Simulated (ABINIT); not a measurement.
# Electron bands of K₂Se

K₂Se (space group Fm3̄m, No. 225), a = 7.676 Å. These bands were taken from an LDA calculation by ABINIT (a plane-wave cutoff of 1306 eV). Dots are the computed points. Zero is the top of the valence band.

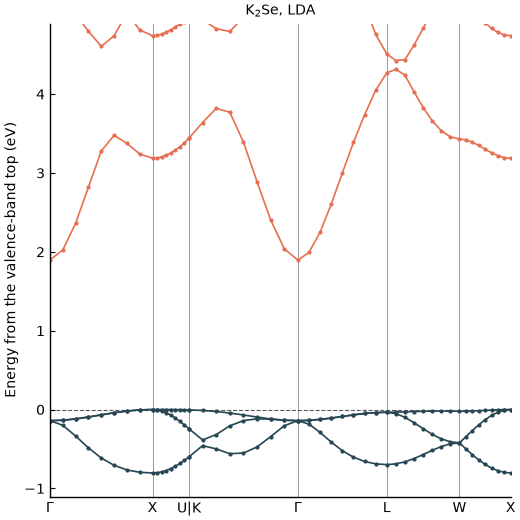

On the lines shown, the highest filled state is at X, the lowest empty one at Γ. The gap between them is 1.90 eV and indirect; the smallest vertical gap is 2.04 eV, at Γ. The top valence bands (3 of them) reach down to −0.8 eV. LDA as a rule gives too small a gap, so the measured one is probably larger. The run leaves out spin–orbit coupling, which splits some of these bands by up to a few tenths of an eV.

| point | highest filled (eV) | lowest empty (eV) | difference (eV) |
| --- | --- | --- | --- |
| Γ | −0.14 | 1.90 | 2.04 |
| X | 0.00 | 3.19 | 3.19 |
| U | 0.00 | 3.44 | 3.45 |
| K | 0.00 | 3.44 | 3.45 |
| L | −0.03 | 4.27 | 4.31 |
| W | −0.02 | 3.43 | 3.45 |

Measured cost of this study's runs, whether or not they are used above (ABINIT, LDA, K2Se, 3 atoms, cutoff 48 Ha), all on 4 MPI ranks of Arm Neoverse V1, shared host:

| run | k-mesh | wall time |
| --- | --- | --- |
| SCF | 6×6×6 | 56 s |
| bands | – | 1.8 min |

Each time is that of one step. Some steps read the files of earlier runs, which need not all be listed here.
